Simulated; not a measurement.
**Run report: CH₄Be (charge +1), single-point calculation**

System: CH₄Be, charge +1, multiplicity 2.
Method: UKS PBE-D4/def2-TZVP.

The geometry comes from this level: PBE0-D4/def2-TZVP.

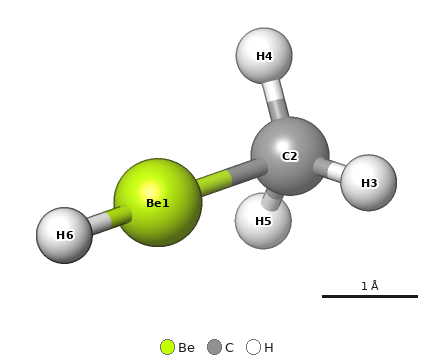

Fig. 1: The structure as given in the input (ball-and-stick view, seen at a tilt; atoms are numbered from 1 in the order of the input). Sticks mark near contacts.

**Input**
```yaml
crystal:
  periodic: [false, false, false]
  atoms:
    - {symbol: Be, position_ang: [-0.005894, 0.002946, -1.099847]}
    - {symbol: C, position_ang: [0.004188, -0.002049, 0.791253]}
    - {symbol: H, position_ang: [-0.471671, 0.974487, 0.921350]}
    - {symbol: H, position_ang: [1.089198, -0.078145, 0.909429]}
    - {symbol: H, position_ang: [-0.602876, -0.903606, 0.916425]}
    - {symbol: H, position_ang: [-0.012947, 0.006358, -2.438619]}
basis:
  gaussian: {orbitals: def2-TZVP, initial_orbitals: start.molden}
total_charge: 1
magnetization: {spin_polarized: true, initial_magnetization: 1}
hamiltonian: {xc: pbe, dispersion: d4}
scf: {omitted_lower_state_checks: [starts]}
output: {orbitals: {seedname: orbitals}}
```

Run on 4 threads of AMD EPYC, 23 GiB of memory available, shared host.

Run as:
```bash
dft run in.yaml --threads 4 --pin off --events-out ev --progress --plain --max-ram 3916MiB
```

**Output**
```
Functional definition: PBE
  name "PBE"
  cite "Perdew, Burke & Ernzerhof, Phys. Rev. Lett. 77, 3865 (1996) doi:10.1103/PhysRevLett.77.3865"
  parent pbe
  parameter kappa = 0.804
  parameter beta = 0.06672455060314922
  exchange = pbe_x(kappa = kappa, mu = beta*pi^2/3)
  correlation = pbe_c(beta = beta)
these checks for a lower state are left out or cut short: starts
497 factors; their error is unknown
mean field evaluation 1: about -1490.5173 eV, gradient 3.1e0 eV
mean field evaluation 2: about -1490.5701 eV, gradient 2.4e-1 eV
mean field evaluation 4: about -1490.5544 eV, gradient 7.6e-4 eV
mean field -1490.55439577 eV, -54.7768637106 hartree, gradient 2.3e-5 eV, S^2 0.754147; 0 other end points of the search recorded, 0 dependent functions left out
reference -1490.55443761 eV, -54.7768652482 hartree; 7, 6 occupied and 67, 68 virtual orbitals, 497 factors
Total energy: -1490.58912164 eV, -54.7781398628 hartree
Checks for a lower state left out: starts
```

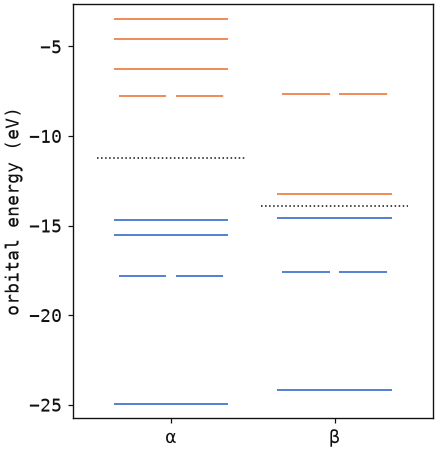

Fig. 2: Orbital energies near the frontier for α and β spins; the dotted line parts filled from empty levels, and levels within 0.02 eV of each other stand side by side. α: highest filled −14.70 eV, lowest empty −7.80 eV, 6.90 eV apart; β: highest filled −14.56 eV, lowest empty −13.26 eV, 1.30 eV apart.

**Key numbers**

- outcome: converged
- total energy: −1490.5891 eV
- mean-field energy: −1490.5544 eV
- dispersion energy: −0.0347 eV
- ⟨S²⟩: 0.754
- SCF solution under orbital rotations: stable
- HOMO (either spin): −14.56 eV
- LUMO (either spin): −13.26 eV
- peak memory: 0.13 GiB

The PBE-D4/def2-TZVP single point behind this (6 atoms in its input) took 0.5 s of wall time on 4 threads of AMD EPYC 7B13. The machine was shared, so the time is rough. The program was a development build.
